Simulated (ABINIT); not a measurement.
# AlAs (F-43m): a self-consistent loop beyond G0W0, cycle by cycle, part 2 of 2

Aim: iterate the self-energy on AlAs (F-43m) and follow the gap from cycle to cycle.

ABINIT 10.8.3; LDA and many-body steps on it, plane waves. Known limits of the many-body steps: not at the basis limit; exchange with frozen shells missing; no spin-orbit coupling; coarse k mesh.

So far. Step 4 (G0W0): The gap on the mesh goes from 1.35 eV to 2.17 eV, a correction of +0.82 eV. Step 5 (QSGW, cycle 1): Against G0W0 in ABINIT (4×4×4 mesh, 27 bands, screening to 87.1 eV, Godby-Needs plasmon pole), the gap moves by +0.221 eV.

**6. Screening, 4×4×4 mesh, 27 bands, screening to 87.1 eV**

This step: RPA screening on LDA, plane waves, norm-conserving pseudopotentials.

run.abi reads:

```
acell 3*1.0 Angstrom
rprim 
  0.000000000000 2.830400000000 2.830400000000
  2.830400000000 0.000000000000 2.830400000000
  2.830400000000 2.830400000000 -0.000000000000
ntypat 2
znucl 13 33
natom 2
typat 1 2
xred 
  0.000000000000 0.000000000000 0.000000000000
  0.250000000000 0.250000000000 0.250000000000
pp_dirpath "pseudos"
pseudos "Al.upf, As.upf"
ecut 34
ngkpt 4 4 4
nshiftk 1
shiftk 0 0 0
kptopt 1
chksymbreak 0
istwfk *1
occopt 1
irdwfk 1
optdriver 3
nband 27
ecuteps 3.2
inclvkb 2
awtr 1
symchi 1
gwcalctyp 28
mbpt_sciss 1.291 eV
nqptdm 1
qptdm 
  0 0 0
indata_prefix "in"
outdata_prefix "out"
tmpdata_prefix "tmp"
```

Started as:

```console
$ OMP_NUM_THREADS=1 mpirun -n 4 abinit run.abi > log
```

Numbers of over 12 decimals in the logs are rounded to 6 here.

The program printed:

```text
.Version 10.8.3 of ABINIT. v10.8.2 released Aug 2026.

 Symmetries : space group F-4 3 m (#216); Bravais cF (face-center cubic)
[... echo of the input left out ...]
== DATASET  1 ==================================================================
-   mpi_nproc: 4, omp_nthreads: 1 (-1 if OMP is not activated)

--- !DatasetInfo
iteration_state: {dtset: 1, }
dimensions: {natom: 2, nkpt: 8, mband: 27, nsppol: 1, nspinor: 1, nspden: 1, mpw: 2914, }
cutoff_energies: {ecut:  34.0, pawecutdg:  -1.0, }
electrons: {nelect:   1.80000000E+01, charge:   0.00000000E+00, occopt:   1.00000000E+00, tsmear:   1.00000000E-02, }

 SCREENING: Calculation of the susceptibility and dielectric matrices

 Based on a program developped by R.W. Godby, V. Olevano, G. Onida, and L. Reining.
 Incorporated in ABINIT by V. Olevano, G.-M. Rignanese, and M. Torrent.
.Using double precision arithmetic ; gwpc =  8

[... cell and pseudopotentials left out ...]
--------------------------------------------------------------------------------

 ==== K-mesh for the wavefunctions ====
 Number of points in the irreducible wedge :     8
[... list of points left out ...]
 Together with 24 symmetry operations and time-reversal symmetry
 yields    64 points in the full Brillouin Zone.

 ==== Q-mesh for the screening function ====
 Number of points in the irreducible wedge :     8
[... list of points left out ...]
 Together with 24 symmetry operations and time-reversal symmetry
 yields    64 points in the full Brillouin Zone.

 setmesh: FFT mesh size selected  =    25x   25x   25
          total number of points  =        15625

 vcoul_init : cutoff-mode = AUXILIARY_FUNCTION
 q-points for optical limit:   1
     1)      0.000010    0.000020    0.000030

 Dielectric matrix will be calculated only for some
 selected q points provided by the user through the input variables
 nqptdm and qptdm

- screening: taking advantage of time-reversal symmetry
- Maximum band index for partially occupied states nbvw = 9
- Remaining bands to be divided among processors   nbcw = 18
- Number of bands treated by each node ~4

 rdqps: reading QP wavefunctions of the previous step
        looking for file in_QPS
 file not found, 1st iteration initialized with KS eigenelements

 screening : performing a first self-consistency
 update of the energies in W by a scissor operator
 applying a scissor operator of [eV] :   1.291

 Number of electrons calculated from density =   18.0000; Expected =   18.0000
 average of density, n =  0.058817
 r_s =    1.5952
 omega_plasma =   23.3941 [eV]

 calculating chi0 at frequencies [eV] :
  1    0.000000E+00    0.000000E+00
  2    0.000000E+00    2.339413E+01

--------------------------------------------------------------------------------
  q-point number  1        q = ( 0.000000, 0.000000, 0.000000) [r.l.u.]
--------------------------------------------------------------------------------
[... chi0 elements left out ...]
 For q-point:  0.000010 0.000020 0.000030
  dielectric constant =  11.7876
  dielectric constant without local fields =  13.0040

  Average fulfillment of the sum rule on Im[epsilon] for q-point    1 :     28.81  [%]
[... wings left out ...]
== END DATASET(S) ==============================================================
================================================================================

 -outvars: echo values of variables after computation  --------
           etotal      0.0000000000E+00
            nband          27
             nkpt           8
          spgroup         216
 [... the other variables as echoed above ...]

 Calculation completed.
```

Wall time 4.1 s (4 MPI ranks of Arm Neoverse N1, shared host); peak memory 0.34 GiB.

This step gave:

* ε∞ with local fields, on this mesh, along the program's q direction: 11.79
* the same without local fields: 13.00
* plasma frequency: 23.39 eV
* plane waves in the screening matrix: 65

This screening uses the functional's bands under a rigid shift, the mean opening of the cycle before.

**7. Screening, 4×4×4 mesh, 27 bands, screening to 87.1 eV**

This step: RPA screening on LDA from quasiparticle energies and orbitals, plane waves, norm-conserving pseudopotentials.

Changes to run.abi since step 6:

```diff
@@ -29,7 +29,13 @@
 symchi 1
+irdqps 1
 gwcalctyp 28
-mbpt_sciss 1.291 eV
-nqptdm 1
+nqptdm 7
 qptdm 
-  0 0 0
+  0.2500000000 0.0000000000 0.0000000000
+  0.5000000000 0.0000000000 0.0000000000
+  0.2500000000 0.2500000000 0.0000000000
+  0.5000000000 0.2500000000 0.0000000000
+  -0.2500000000 0.2500000000 0.0000000000
+  0.5000000000 0.5000000000 0.0000000000
+  -0.2500000000 0.5000000000 0.2500000000
 indata_prefix "in"
```

mrgscr.stdin reads:

```
2
merged
q0_SCR
out_SCR
1
```

Started as:

```console
$ OMP_NUM_THREADS=1 mpirun -n 4 abinit run.abi > log; mrgscr < mrgscr.stdin
```

The program printed:

```text
.Version 10.8.3 of ABINIT. v10.8.2 released Aug 2026.

 Symmetries : space group F-4 3 m (#216); Bravais cF (face-center cubic)
[... echo of the input left out ...]
== DATASET  1 ==================================================================
-   mpi_nproc: 4, omp_nthreads: 1 (-1 if OMP is not activated)

--- !DatasetInfo
iteration_state: {dtset: 1, }
dimensions: {natom: 2, nkpt: 8, mband: 27, nsppol: 1, nspinor: 1, nspden: 1, mpw: 2914, }
cutoff_energies: {ecut:  34.0, pawecutdg:  -1.0, }
[...]
q-point number  1        q = ( 0.250000, 0.000000, 0.000000) [r.l.u.]
--------------------------------------------------------------------------------
[... chi0 elements left out ...]
  Average fulfillment of the sum rule on Im[epsilon] for q-point    2 :     48.50  [%]

--------------------------------------------------------------------------------
  q-point number  2        q = ( 0.500000, 0.000000, 0.000000) [r.l.u.]
--------------------------------------------------------------------------------
[... chi0 elements left out ...]
  Average fulfillment of the sum rule on Im[epsilon] for q-point    3 :     40.76  [%]

 [... 5 further q-points ...]
```

It took 6.6 s on 4 MPI ranks; peak memory 0.38 GiB.

Numbers from this step:

| Property | Result |
| --- | --- |
| plasma frequency | 23.39 eV |
| plane waves in the screening matrix | 65 |

This screening reads the quasiparticle levels of the cycle before.

**8. QSGW, cycle 2**

The corrected levels of the last cycle go back in.

This step: QSGW on LDA, plane waves, norm-conserving pseudopotentials.

Changes to run.abi since step 7:

```diff
@@ -23,12 +23,10 @@
 irdwfk 1
-optdriver 3
+optdriver 4
 nband 27
-ecuteps 3.2
-inclvkb 2
-awtr 1
-symchi 1
-irdqps 1
 gwcalctyp 28
-nqptdm 7
-qptdm 
+ecutsigx 34
+symsigma 0
+nkptgw 8
+kptgw 
+  0.0000000000 0.0000000000 0.0000000000
   0.2500000000 0.0000000000 0.0000000000
@@ -40,2 +38,15 @@
   -0.2500000000 0.5000000000 0.2500000000
+bdgw 
+  1 16
+  1 16
+  1 16
+  1 16
+  1 16
+  1 16
+  1 16
+  1 16
+ecuteps 3.2
+irdscr 1
+ppmodel 1
+irdqps 1
 indata_prefix "in"
```

Started as:

```console
$ OMP_NUM_THREADS=1 mpirun -n 4 abinit run.abi > log
```

The program printed:

```text
.Version 10.8.3 of ABINIT. v10.8.2 released Aug 2026.

 Symmetries : space group F-4 3 m (#216); Bravais cF (face-center cubic)
[... echo of the input left out ...]
== DATASET  1 ==================================================================
-   mpi_nproc: 4, omp_nthreads: 1 (-1 if OMP is not activated)

--- !DatasetInfo
iteration_state: {dtset: 1, }
dimensions: {natom: 2, nkpt: 8, mband: 27, nsppol: 1, nspinor: 1, nspden: 1, mpw: 2914, }
cutoff_energies: {ecut:  34.0, pawecutdg:  -1.0, }
[...]
.  kptgw no:  3; Maximum DeltaE = (  -1.164   0.128) for band index:  5
[...]
.  kptgw no:  7; Maximum DeltaE = (  -1.197   0.098) for band index:  1
.  kptgw no:  8; Maximum DeltaE = (  -1.217   0.114) for band index:  1

== END DATASET(S) ==============================================================
================================================================================

 -outvars: echo values of variables after computation  --------
           etotal      0.0000000000E+00
            nband          27
             nkpt           8
          spgroup         216
 [... the other variables as echoed above ...]

 Calculation completed.
```

Elapsed: 58 s, on 4 MPI ranks; peak memory 0.95 GiB; 3.8 min of CPU time.

Numbers from this step:

```yaml
quasiparticle_gap_on_the_mesh: 2.651 eV
gap_of_the_density_functional_on_the_mesh: 1.351 eV
k_of_the_valence_top: 0, 0, 0
k_of_the_conduction_bottom: 0.5, 0.5, 0
least_direct_quasiparticle_gap_on_the_computed_points: 3.323 eV
```

Against the cycle before, the gap moves by +0.263 eV.

**9. Screening, 4×4×4 mesh, 27 bands, screening to 87.1 eV**

This step: RPA screening on LDA, plane waves, norm-conserving pseudopotentials.

run.abi reads:

```
acell 3*1.0 Angstrom
rprim 
  0.000000000000 2.830400000000 2.830400000000
  2.830400000000 0.000000000000 2.830400000000
  2.830400000000 2.830400000000 -0.000000000000
ntypat 2
znucl 13 33
natom 2
typat 1 2
xred 
  0.000000000000 0.000000000000 0.000000000000
  0.250000000000 0.250000000000 0.250000000000
pp_dirpath "pseudos"
pseudos "Al.upf, As.upf"
ecut 34
ngkpt 4 4 4
nshiftk 1
shiftk 0 0 0
kptopt 1
chksymbreak 0
istwfk *1
occopt 1
irdwfk 1
optdriver 3
nband 27
ecuteps 3.2
inclvkb 2
awtr 1
symchi 1
gwcalctyp 28
mbpt_sciss 1.507 eV
nqptdm 1
qptdm 
  0 0 0
indata_prefix "in"
outdata_prefix "out"
tmpdata_prefix "tmp"
```

The program printed:

```text
.Version 10.8.3 of ABINIT. v10.8.2 released Aug 2026.

 Symmetries : space group F-4 3 m (#216); Bravais cF (face-center cubic)
[... echo of the input left out ...]
== DATASET  1 ==================================================================
-   mpi_nproc: 4, omp_nthreads: 1 (-1 if OMP is not activated)

--- !DatasetInfo
iteration_state: {dtset: 1, }
dimensions: {natom: 2, nkpt: 8, mband: 27, nsppol: 1, nspinor: 1, nspden: 1, mpw: 2914, }
cutoff_energies: {ecut:  34.0, pawecutdg:  -1.0, }
[...]
[... chi0 elements left out ...]
 For q-point:  0.000010 0.000020 0.000030
  dielectric constant =  11.3407
  dielectric constant without local fields =  12.4829

  Average fulfillment of the sum rule on Im[epsilon] for q-point    1 :     29.11  [%]
[... wings left out ...]
== END DATASET(S) ==============================================================
================================================================================

 -outvars: echo values of variables after computation  --------
           etotal      0.0000000000E+00
            nband          27
             nkpt           8
          spgroup         216
 [... the other variables as echoed above ...]

 Calculation completed.
```

Elapsed: 4.1 s, on 4 MPI ranks; peak memory 0.34 GiB.

This step gave:

```yaml
eps_infinity_with_local_fields_on_this_mesh_along_the_program_s_q_direction: 11.34
the_same_without_local_fields: 12.48
plasma_frequency: 23.39 eV
plane_waves_in_the_screening_matrix: 65
```

This screening uses the functional's bands under a rigid shift, the mean opening of the cycle before.

**10. Screening, 4×4×4 mesh, 27 bands, screening to 87.1 eV**

This step: RPA screening on LDA from quasiparticle energies and orbitals, plane waves, norm-conserving pseudopotentials.

Changes to run.abi since step 9:

```diff
@@ -29,7 +29,13 @@
 symchi 1
+irdqps 1
 gwcalctyp 28
-mbpt_sciss 1.507 eV
-nqptdm 1
+nqptdm 7
 qptdm 
-  0 0 0
+  0.2500000000 0.0000000000 0.0000000000
+  0.5000000000 0.0000000000 0.0000000000
+  0.2500000000 0.2500000000 0.0000000000
+  0.5000000000 0.2500000000 0.0000000000
+  -0.2500000000 0.2500000000 0.0000000000
+  0.5000000000 0.5000000000 0.0000000000
+  -0.2500000000 0.5000000000 0.2500000000
 indata_prefix "in"
```

mrgscr.stdin is that of step 7.

Started as:

```console
$ OMP_NUM_THREADS=1 mpirun -n 4 abinit run.abi > log; mrgscr < mrgscr.stdin
```

The program printed:

```text
.Version 10.8.3 of ABINIT. v10.8.2 released Aug 2026.

 Symmetries : space group F-4 3 m (#216); Bravais cF (face-center cubic)
[... echo of the input left out ...]
== DATASET  1 ==================================================================
-   mpi_nproc: 4, omp_nthreads: 1 (-1 if OMP is not activated)

--- !DatasetInfo
iteration_state: {dtset: 1, }
dimensions: {natom: 2, nkpt: 8, mband: 27, nsppol: 1, nspinor: 1, nspden: 1, mpw: 2914, }
cutoff_energies: {ecut:  34.0, pawecutdg:  -1.0, }
[...]
q-point number  1        q = ( 0.250000, 0.000000, 0.000000) [r.l.u.]
--------------------------------------------------------------------------------
[... chi0 elements left out ...]
  Average fulfillment of the sum rule on Im[epsilon] for q-point    2 :     49.28  [%]

--------------------------------------------------------------------------------
  q-point number  2        q = ( 0.500000, 0.000000, 0.000000) [r.l.u.]
--------------------------------------------------------------------------------
[... chi0 elements left out ...]
  Average fulfillment of the sum rule on Im[epsilon] for q-point    3 :     41.45  [%]

 [... 5 further q-points ...]
```

Elapsed: 6.5 s, on 4 MPI ranks; peak memory 0.38 GiB.

Numbers from this step:

| Property | Result |
| --- | --- |
| plasma frequency | 23.39 eV |
| plane waves in the screening matrix | 65 |

This screening reads the quasiparticle levels of the cycle before.

**11. QSGW, cycle 3**

This step: QSGW on LDA, plane waves, norm-conserving pseudopotentials.

Changes to run.abi since step 10:

```diff
@@ -23,12 +23,10 @@
 irdwfk 1
-optdriver 3
+optdriver 4
 nband 27
-ecuteps 3.2
-inclvkb 2
-awtr 1
-symchi 1
-irdqps 1
 gwcalctyp 28
-nqptdm 7
-qptdm 
+ecutsigx 34
+symsigma 0
+nkptgw 8
+kptgw 
+  0.0000000000 0.0000000000 0.0000000000
   0.2500000000 0.0000000000 0.0000000000
@@ -40,2 +38,15 @@
   -0.2500000000 0.5000000000 0.2500000000
+bdgw 
+  1 16
+  1 16
+  1 16
+  1 16
+  1 16
+  1 16
+  1 16
+  1 16
+ecuteps 3.2
+irdscr 1
+ppmodel 1
+irdqps 1
 indata_prefix "in"
```

Started as:

```console
$ OMP_NUM_THREADS=1 mpirun -n 4 abinit run.abi > log
```

The program printed:

```text
.Version 10.8.3 of ABINIT. v10.8.2 released Aug 2026.

 Symmetries : space group F-4 3 m (#216); Bravais cF (face-center cubic)
[... echo of the input left out ...]
== DATASET  1 ==================================================================
-   mpi_nproc: 4, omp_nthreads: 1 (-1 if OMP is not activated)

--- !DatasetInfo
iteration_state: {dtset: 1, }
dimensions: {natom: 2, nkpt: 8, mband: 27, nsppol: 1, nspinor: 1, nspden: 1, mpw: 2914, }
cutoff_energies: {ecut:  34.0, pawecutdg:  -1.0, }
[...]
.  kptgw no:  3; Maximum DeltaE = (   0.270   0.139) for band index:  4
[...]
.  kptgw no:  7; Maximum DeltaE = (   0.278   0.139) for band index:  1
.  kptgw no:  8; Maximum DeltaE = (   0.302   0.102) for band index:  1

== END DATASET(S) ==============================================================
================================================================================

 -outvars: echo values of variables after computation  --------
           etotal      0.0000000000E+00
            nband          27
             nkpt           8
          spgroup         216
 [... the other variables as echoed above ...]

 Calculation completed.
```

Wall time 59 s (4 MPI ranks); peak memory 0.96 GiB; 3.9 min of CPU time.

This step gave:

```yaml
quasiparticle_gap_on_the_mesh: 2.645 eV
gap_of_the_density_functional_on_the_mesh: 1.351 eV
k_of_the_valence_top: 0, 0, 0
k_of_the_conduction_bottom: 0.5, 0.5, 0
least_direct_quasiparticle_gap_on_the_computed_points: 3.363 eV
```

Against the cycle before, the gap moves by −0.006 eV.

**12. The runs together**

Times are wall times on 4 MPI ranks of Arm Neoverse N1, shared host, good to a factor of about two. A run's time includes the screening step that it read.

| run | mesh | bands | screening cutoff (eV) | DFT gap (eV) | gap on the mesh (eV) | direct (eV) | ε∞ used | time |
| --- | --- | --- | --- | --- | --- | --- | --- | --- |
| G0W0 | 4×4×4 | 27 | 87.1 | 1.351 | 2.167 | 2.859 | 15.74 | 12 s |
| QSGW, cycle 1 | 4×4×4 | 27 | 87.1 | 1.351 | 2.388 | 3.126 | 15.74 | 65 s |
| QSGW, cycle 2 | 4×4×4 | 27 | 87.1 | 1.351 | 2.651 | 3.323 | 11.79 | 68 s |
| QSGW, cycle 3 | 4×4×4 | 27 | 87.1 | 1.351 | 2.645 | 3.363 | 11.34 | 69 s |

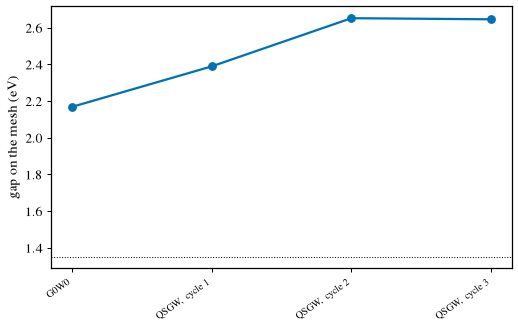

The gap through the cycles; the dotted line is the starting gap.

**13. Outcome**

| Item | Value |
| --- | --- |
| G0W0 | 2.167 eV |
| QSGW, cycle 1 | 2.388 eV |
| QSGW, cycle 2 | 2.651 eV |
| QSGW, cycle 3 | 2.645 eV |
| known limits | not at the basis limit; exchange with frozen shells missing; no spin-orbit coupling; coarse k mesh |

In words: Only the bands that the input lists are updated; the others, empty or deep, keep the functional's energies or take a rigid shift. QSGW ends at 2.65 eV, +0.48 eV from G0W0, after 3 cycles that took 3.3 min beside the first screening; the last moved the gap by 0.006 eV. Against experiment, by QSGW, cycle 3: the direct gap of 3.36 eV lies +0.35 eV from the measured 3.018 eV (direct, 300 K, quoted 2023). An exciton line or allowed optical edge lies below the quasiparticle gap by the binding energy; a forbidden edge can push the onset above it. These are gaps on the mesh, at modest bands and cutoff. The calculation has static nuclei and no excitons; a measured gap holds zero-point and thermal motion, which mostly lowers it. Bands and cutoff are finite, so the gap is not at the basis limit. The miss can reach some tenths of an eV and take either sign; the mesh is an error of its own. The 4×4×4 mesh is coarse for this cell, which bears on the long-range parts of exchange and screening. The norm-conserving file of at least one element keeps a d shell over frozen s and p shells of the same row. Exchange with those shells is missing from the self-energy, an error of 0.3 to 0.9 eV in cases checked, whose sign depends on which edge lies on those atoms. In the updated screening the q = 0 part is built from Kohn-Sham bands under a rigid shift, the other q from the quasiparticle levels. The many-body steps are scalar-relativistic: spin-orbit coupling is not in them.

[Paths, hosts, dates, memory and timing lines, banners, echoed tables and standing remarks are left out of the program output.]

[Logs are printed without paths, hosts, clocks, repeated set-up lines and the standing remarks that a program may print on its own settings, such as how far it seeks lower states.]

[Runs of the session that timed out or met a known fault of the program may be left out.]

[Hosts, paths, dates, database ids (printed as entryN), source tags and the programs' standing remarks are cut or masked in the printed files.]

[G0W0 gaps are taken among the corrected bands and points alone; a level outside them can change the order at an edge.]

[Where the unnamed code stands beside ABINIT at settings called matched, ABINIT's density can come from a denser mesh and the files from another edition; pairs whose starting gaps differed by over 0.03 eV were left out, so agreement reads better than it is.]
